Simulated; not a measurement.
# Charge state 0 of V_S-H in MgS (F-43m), part 2 of 2

One charge state (0) of a complex in MgS (F-43m), run in a cell of 54 host atoms with 1 S taken out and 1 H put in.

Plane-wave PAW DFT, r2SCAN; relaxation and single points of a defect supercell.

So far: The starting structure; Relaxation, r2SCAN.

## 2. Relaxation, r2SCAN (continued)

Level of this step: plane-wave PAW DFT, r2SCAN; relaxation of all atoms of a defect supercell; PAW set soft_1.

The steps of the relaxation:

```
step  energy less that of the first step (eV)  largest force component (eV/Å)
   1                                   0.0000                          0.6618
   2                                  -0.5629                          0.3078
   3                                  -0.7070                          0.2353
   4                                  -0.7839                          0.1497
   5                                  -0.8339                          0.0892
   6                                  -0.8712                          0.1731
   7                                  -0.9164                          0.1415
   8                                  -0.9366                          0.1129
   9                                  -0.9399                          0.1260
  10                                  -0.9509                          0.0327
  11                                  -0.9519                          0.0305
  12                                  -0.9521                          0.0068
```

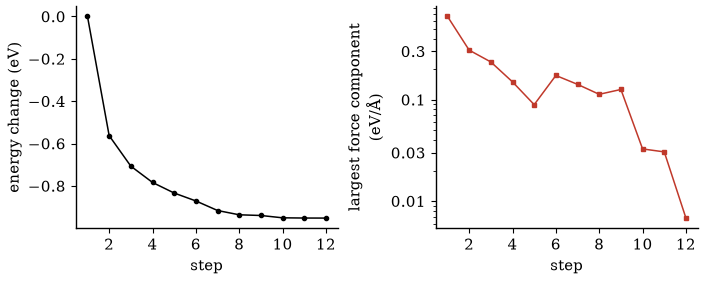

Energy and largest force along the relaxation.

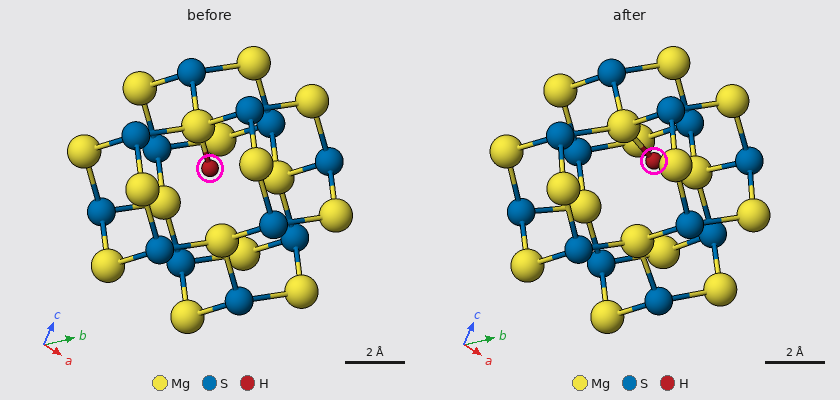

Before and after: the atoms that start within 5 Å of the centre. H54, which moves most, is ringed if it is among them.

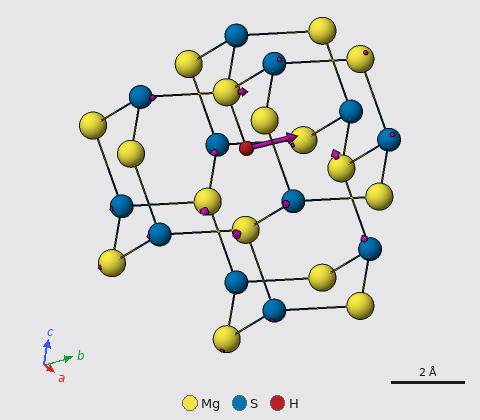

Displacements in the relaxation from the typed sites near the centre, exaggerated, the mean shift taken out; the longest in the cell stands for 0.90 Å.

The atoms that moved most (Å, from the sites as typed, ahead of the random displacement, the mean shift of all atoms taken out):

```
atom      dx      dy      dz  length
 H54   0.657  -0.353   0.497   0.897
Mg44  -0.124  -0.123  -0.139   0.223
Mg32   0.111   0.141  -0.117   0.214
Mg28   0.113  -0.103   0.128   0.200
Mg27  -0.125   0.117   0.101   0.199
 S45  -0.080  -0.090  -0.105   0.160
 S31   0.063   0.099  -0.091   0.148
 S10  -0.089   0.079   0.062   0.134
```

The largest force component ends at 0.0068 eV/Å, within the tolerance of 0.02 eV/Å. The energy fell by 0.95 eV, counted from the randomly displaced start.

Neighbours of the ideal centre at the end:

```
atom  distance (Å)
 H54         1.097
Mg32         2.380
Mg44         2.382
Mg28         2.390
Mg27         2.403
 S45         3.871
 S31         3.875
 S24         3.886
 S10         3.903
```

Neighbours of the added atoms: H54: Mg28 1.88, Mg32 1.88, Mg44 3.14 Å.

## 3. Single point on the relaxed structure

Defect states can disperse in a cell of this size, so the energy is taken again at a 2×2×2 shifted mesh, on the relaxed structure. This run also reports how far each state near the gap is spread, and the spin density at the nuclei.

The sampling is now a 2×2×2 shifted mesh.

File q0_M1.point/input.yaml:

```yaml
crystal:
  checkpoint: "../q0_M1.relax.run"
  host: checkpoint
basis:
  ecutwfc: 500
  xc_grid: 2
hamiltonian:
  xc: r2scan
  pseudopotentials: { kind: paw, paw: { folder: soft_1 } }
kpoints:
  mp_grid: { grid: [2, 2, 2], shift: [0.5, 0.5, 0.5] }
magnetization:
  spin_polarized: true
  initial_magnetization: 1
  spin_locking: { lock_magnetization: hard }
scf:
  occupations: { method: fermi_dirac, width: 0.01 }
  max_iter: 100
output:
  forces: true
  eigenvalues: true
  charged_corrections:
    epsilon: 4.14
    static_epsilon: 6.73
    defect_position: [0.416667, 0.416667, 0.416667]
  eigenstates: { localisation: true }
  populations: true
  efg: {}
checkpoint:
  read: "../q0_M1.relax.run"
  write: "../q0_M1.point.run"
  compress: false
  write_wavefunctions: false
  write_every: 100000
```

Started as:

```console
> dft run input.yaml --threads 4 --pin off --max-ram 15073MiB --backend cpu --events-out ev --progress --plain --runs-dir out
```

Numbers of over 12 decimals in the logs are rounded to 6 here.

What it wrote:

```text
[...]
crystal.checkpoint: the structure is that of <dir>, a `relax` run, at its step 12: its result, under r2scan at a charge of 0 e; 54 atoms read, 0 with a starting moment; crystal.structure_sha256 for this input is
[...]
Crystal: 54 atoms, lattice volume = 1226.153 Å³
Basis set: ecut = 500 eV, 30923 PW (Γ), exchange–correlation on 180×180×180 points (8 copies of the dense FFT grid, shifted against one another)
Bands: 268, of which v1, the nominal top of the filled ones, is band 214 counted from 1 (213 counted from 0)
Symmetry: 1 space group operations
[...]
k-points: 4 of 8 (time reversal used)
[...]
Stability of the state it starts from, as read at its close in the collinear treatment: not read, because the mixer in use, unlike msr1, does not test its closes by its own steps (another_mixer); its run was given moments
Starting moments: Σ|m| = 1 μB on 54 of 54 sites; this step starts from the density that it was given
[...]
SCF iter  11: F=-75663.892481 eV  HF=-75663.892481 eV  |F-HF|=3.84e-9  |Δ(HF+E_count)|=   1.59e-8  Δρ=2.88e-7 (↑2.88e-7 ↓2.55e-7)  dr2=2.88e-9  dr2_τ=4.66e-11  dr2_m=1.55e-10  M=1.000 μB ∫|m|=1.081 μB  ethr=5.54e-12  ⟨swp⟩=4.5  Hψ=5644  notcnv=0
SCF 1 converged in 11 iterations: F = -75663.892481 eV  dr2 = 2.88e-9
[...]
this state was not tested for a lower state beside it, because the mixer in use, unlike msr1, does not test its closes by its own steps (another_mixer; see scf.mixing.algorithm and scf.lower_state_search)
SCF converged after 11 iterations
Magnetization: 1.0000 μB (214.0000 up, 213.0000 down)
Absolute magnetization: 1.0764 μB (∫|ρ↑−ρ↓|, with the PAW one-centre terms)
[...]
Per-site moments (μB) at R_I (Å): [(5.9000314745514636e-5, 1.010668), (0.00020776, 1.011413), (0.00212277, 1.010769), [... 51 left out ...]
Free energy (F): -75663.892481 eV
[...]
Internal energy: -75663.892481 eV  (E = F + TS)
E sigma→0 (E₀):  -75663.892481 eV
Fermi energy:    5.993439 (↑ 6.211561, ↓ 4.649127) eV
[...]
--- Forces (eV/Å), atoms counted from 1 ---
  atom   1  Mg     0.01027704     0.00601933     0.00564131
  atom   2  S     -0.00812245    -0.00419565    -0.00440591
  [... 7 atoms left out ...]
  atom  10  S     -0.01115329     0.00974307     0.00942831
  [... 5 atoms left out ...]
  atom  16  S      0.00341769     0.00730422     0.00204795
  [... 7 atoms left out ...]
  atom  24  S      0.00921971    -0.01432026    -0.01092529
  [... 2 atoms left out ...]
  atom  27  Mg    -0.01848400     0.02427027     0.02084747
  atom  28  Mg     0.00685066    -0.00492997     0.01069671
  [... 2 atoms left out ...]
  atom  31  S      0.00860422    -0.00809261    -0.01720478
  atom  32  Mg     0.00905442     0.01396699    -0.00514697
  [... 11 atoms left out ...]
  atom  44  Mg     0.00041528    -0.01879729    -0.01902158
  atom  45  S      0.00603172     0.01229252     0.01185205
  [... 8 atoms left out ...]
  atom  54  H     -0.01927898    -0.03586023    -0.03453073
  max |Σ_I F_I| component: 2.10e-2 eV/Å
--- PAW observables at the nuclei: V_zz in 10²¹ V/m², potentials from the cell's mean, atoms counted from 1 ---
  [... 18 lines on atoms farther from the defect left out ...]
  atom  10  S  V_zz =    +2.085953   η = 0.0705   by run symmetry: allowed
            electrostatic potential = -1630.098222 V   contact ρ = 19864.415407 e/Å³   contact ρ_s (e/Å³): all electrons +0.136084, valence +0.132600
  [... 10 lines on atoms farther from the defect left out ...]
  atom  16  S  V_zz =    +0.359222   η = 0.3085   by run symmetry: allowed
[...]
atom  24  S  V_zz =    +2.040520   η = 0.0756   by run symmetry: allowed
[...]
atom  27  Mg V_zz =    +1.279590   η = 0.6575   by run symmetry: allowed
[...]
atom  28  Mg V_zz =    +1.254938   η = 0.2351   by run symmetry: allowed
[...]
atom  31  S  V_zz =    +2.037791   η = 0.0759   by run symmetry: allowed
[...]
atom  32  Mg V_zz =    +1.254556   η = 0.2390   by run symmetry: allowed
[...]
atom  44  Mg V_zz =    +1.332633   η = 0.6152   by run symmetry: allowed
[...]
atom  45  S  V_zz =    +2.034359   η = 0.0706   by run symmetry: allowed
[...]
atom  54  H  V_zz =    +0.845203   η = 0.0487   by run symmetry: allowed
[...]
--- Band table (eV; the first three rows and the last of 8) ---
[...]
[... further k-points left out ...]
--- Löwdin populations: 54 sites ---
  site symbol       q [e]    m [muB]
     0     Mg      8.5656     0.0000
     1      S      7.3192     0.0007
  [... 7 atoms left out ...]
     9      S      7.3205     0.0146
  [... 5 atoms left out ...]
    15      S      7.3223     0.0012
  [... 7 atoms left out ...]
    23      S      7.3059     0.0019
  [... 2 atoms left out ...]
    26     Mg      8.7578     0.2457
    27     Mg      8.5655    -0.0011
  [... 2 atoms left out ...]
    30      S      7.3059     0.0019
    31     Mg      8.5654    -0.0011
  [... 11 atoms left out ...]
    43     Mg      8.7432     0.2294
    44      S      7.3193     0.0129
  [... 8 atoms left out ...]
    53      H      1.6698     0.0366
  spilling = 0.007870 (of n_electrons = 427.000000)
```

It took 5.4 min on 4 threads of Intel Xeon Platinum 8259CL at 2.50GHz (Skylake/Cascade Lake), shared host; peak memory 8.3 GiB; 20 min of CPU time.

In the SCF lines HF is the Harris–Foulkes energy and dr2 the Hartree energy of the density residual, in eV; the loop may stop once dr2 is under the threshold and the program's other checks hold. Hψ counts applications of the Hamiltonian.

Under r2SCAN at a 2×2×2 shifted mesh the largest force component on this structure is 0.04 eV/Å.

From eigenstates.tsv, first k-point; energies on the run's zero. The participation number counts the atoms that a state is spread over, of 54; bands count from 0.

```
spin  band  energy (eV)  occupation  participation  largest share on  share
down   207        2.430        1.00           31.3               S53   0.06
down   208        2.447        1.00           30.1               S24   0.06
down   209        2.498        1.00           28.8               S53   0.06
down   210        2.511        1.00           31.3               S45   0.06
down   211        2.638        1.00           29.4               S45   0.05
down   212        2.645        1.00           32.0               S37   0.05
down   213        6.650        0.00           11.9              Mg27   0.19
down   214        7.345        0.00           47.2              Mg27   0.05
down   215        7.541        0.00           38.2              Mg44   0.08
down   216        7.646        0.00           48.3              Mg28   0.04
down   217        7.660        0.00           42.2              Mg44   0.07
  up   208        2.441        1.00           30.0               S24   0.06
  up   209        2.490        1.00           29.3               S53   0.05
  up   210        2.504        1.00           30.8               S45   0.06
  up   211        2.633        1.00           29.1               S45   0.05
  up   212        2.638        1.00           31.3                S6   0.05
  up   213        5.317        1.00            6.2              Mg27   0.27
  up   214        7.187        0.00           36.7              Mg44   0.08
  up   215        7.417        0.00           34.9              Mg44   0.08
  up   216        7.552        0.00           46.1              Mg27   0.05
  up   217        7.579        0.00           27.1              Mg28   0.08
  up   218        7.728        0.00           43.6              Mg32   0.05
```

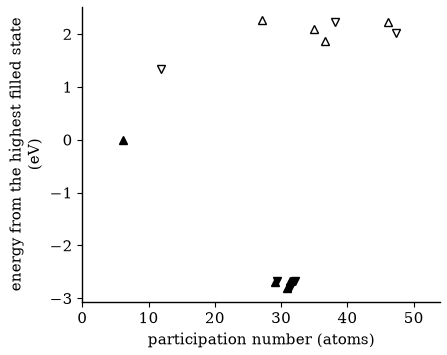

States next to the filling edge at the first k-point: energy against spread. Filled marks are occupied, open marks empty; triangles up and down are the spins.

Under r2SCAN at the first k-point of a 2×2×2 shifted mesh, the highest filled state is spin up, spread over 6 of 54 atoms, and the lowest empty one, 1.33 eV above it, is spin down, spread over 12 of 54 atoms.

Löwdin populations of the atoms near the centre, and their excess over far atoms of the same element, which can also hold differences between inequivalent host sites (the log counts sites from 0):

```
atom  distance from the centre (Å)  electrons  excess
 H54                          1.10      1.670       -
Mg32                          2.38      8.565   0.000
Mg44                          2.38      8.743   0.178
Mg28                          2.39      8.565   0.000
Mg27                          2.40      8.758   0.192
 S45                          3.87      7.319   0.000
 S31                          3.88      7.306  -0.014
 S24                          3.89      7.306  -0.014
```

The largest moments in the atoms' spheres: Mg27 0.06, Mg44 0.05, H54 0.05, S26 0.02, S22 0.02, S43 0.02 μB.

Isotropic hyperfine couplings from the contact spin densities (Fermi contact term with core polarisation, no dipolar part), the largest:

```
atom  isotope  distance from the centre (Å)  contact spin density (e/Å³)  A (MHz)
 H54       1H                          1.10                        0.177    117.2
Mg27     25Mg                          2.40                         1.72    -69.6
Mg44     25Mg                          2.38                         1.62    -65.7
 S26      33S                          4.05                        0.447     22.8
 S22      33S                          4.05                        0.446     22.7
 S43      33S                          4.05                        0.422     21.5
 S39      33S                          4.05                        0.421     21.4
 S10      33S                          3.90                        0.136      6.9
 S45      33S                          3.87                        0.101      5.1
 S24      33S                          3.89                       0.0861      4.4
```

From the caveats of place-levels on the r2SCAN run of this state at a 2×2×2 shifted mesh, each cut to its opening words:

- charge 0 (1 μB): flagged: stability check not made

## 4. Summary of results

```yaml
charge: 0
total_moment: 1.00 μB, locked in the input
energy_gained_in_the_first_finished_relaxation_of_this_state_as_set_up: 0.95 eV, from the start as set up
largest_displacement_from_the_places_given_at_the_start: 0.90 Å
atoms_nearest_to_the_centre: H 1.10, Mg 2.38, Mg 2.38, Mg 2.39, Mg 2.40, S 3.87, S 3.88, S 3.89, S 3.90 Å
highest_filled_state_at_the_first_k_point: spin up, spread over 6 of 54 atoms
lowest_empty_state_at_the_first_k_point: 1.33 eV above it, spin down, spread over 12 of 54 atoms
largest_contact_hyperfine_coupling: 117 MHz (1H, H54)
```

**Reading.** At charge 0 the cell relaxes by 0.95 eV from its start (a figure that depends in part on that start) in its first finished relaxation; after the last one (r2SCAN) atoms stand up to 0.90 Å from the places given at the start; at the first k-point the highest filled state is spread over 6 of 54 atoms and the lowest empty one lies 1.33 eV above it. place-levels (r2SCAN) holds charge 0 at 1 μB, and puts (+1/0) at 3.21 eV above the valence top, with a gap of 4.14 eV. The energy fell by 0.952 eV from the randomly displaced start; against the sites as typed, H54 ends farthest off, by 0.90 Å, once the mean shift is taken out. Keep in mind: r2SCAN makes the gap too small and tends to spread out bound carriers.

[Logs are printed without paths, hosts, clocks, repeated set-up lines and the standing remarks that a program may print on its own settings, such as how far it seeks lower states.]

[Hosts, paths, dates, database ids (printed as entryN), source tags and the programs' standing remarks are cut or masked in the printed files.]

[A defect's name tells the site on which it was built; relaxed atoms can leave that site.]

[For some hosts the program warned that the k-mesh of the response run may be too coarse for force constants and the static dielectric constant; such warnings are not shown here.]
